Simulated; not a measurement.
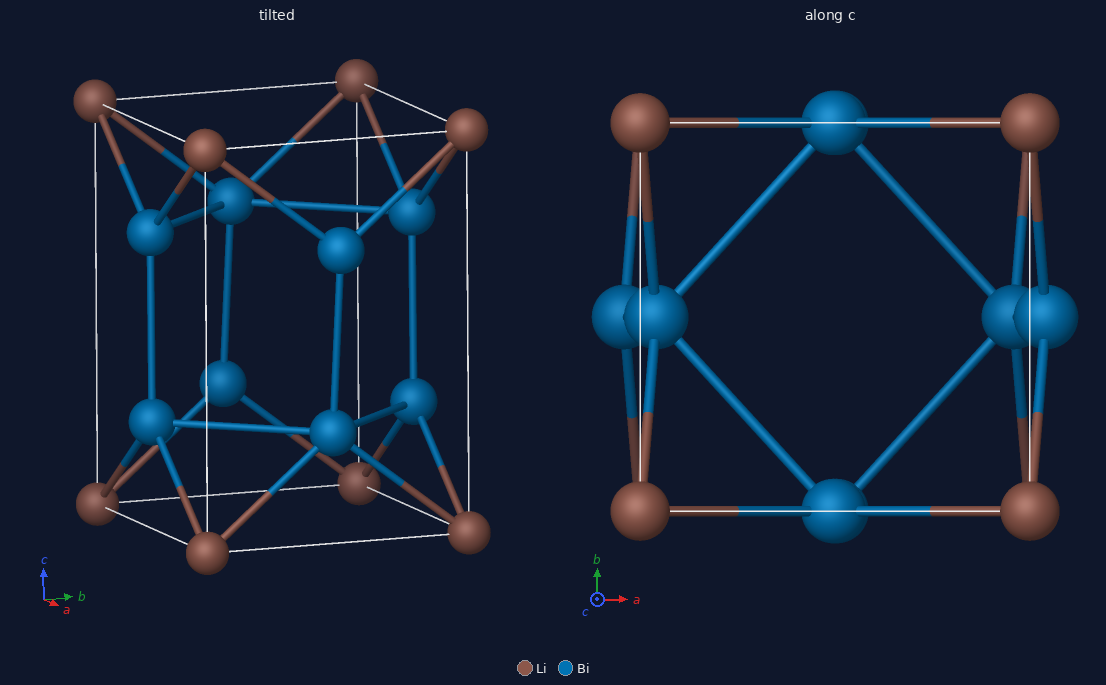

An orthographic ball-and-stick view of the structure, slightly off an axis and along the c axis. The lines enclose the conventional unit cell; boundary atoms appear with their images. Cell: a = 4.79 Å, b = 4.76 Å, c = 6.87 Å, α = 90.00°, β = 90.90°, γ = 90.00°.

Its origin is a structure type filled with these elements by a generator (whether the compound takes this form wasn't checked). Earlier steps of the study may have refined or changed the cell and positions. It was the input of a calculation with the program.

### Describe the arrangement of the atoms.

Its composition is LiBi4. Its lattice is primitive monoclinic, its space group P2/m (No. 10). Atoms per cell: 5 (1 Li, 4 Bi). Each Li is bonded to eight Bi in a distorted cubic arrangement at about 3.0 Å. The neighbours of Bi are three Bi and two Li (about 3.2 Å to Bi, 3.0 Å to Li). With all bonds counted the structure is a three-dimensional framework. Leaving out the bonds to Li, what remains is Bi layers parallel to (001).

Level of theory and settings: DFT PBE, scalar-relativistic, plane waves, PAW, 420 eV cutoff, k-points about 0.16 Å⁻¹ apart, Gaussian smearing of 0.1 eV, no spin polarisation.

### What does the calculation say: metal or gapped?

A metal: bands cross the Fermi level.

### Give the Bader charge of each element.

Li +0.84 e; Bi -0.21 e.

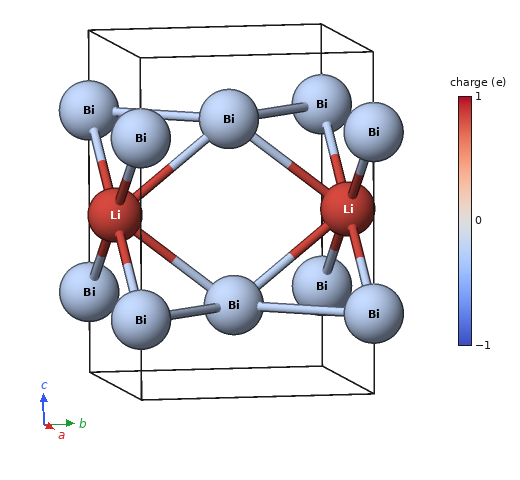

The atoms coloured by those charges. The run's cell of 5 atoms is drawn, so axes and origin can differ from the first picture.

### Do the forces and the stress vanish for this geometry?

Yes. All forces vanish to within 0.01 eV/Å. The pressure is 0.0 GPa, close to zero.

Time and hardware: the PBE single point behind this (5 atoms in its input) needed 2.9 min of wall time on one thread of Arm Neoverse V2, with a peak memory of 1.2 GiB. Launch command: `dft run input.yaml --threads 1 --pin off --max-ram 2560MiB --backend cpu --events-out ev --progress --plain --runs-dir out`. The host was shared, and the program was a development build.
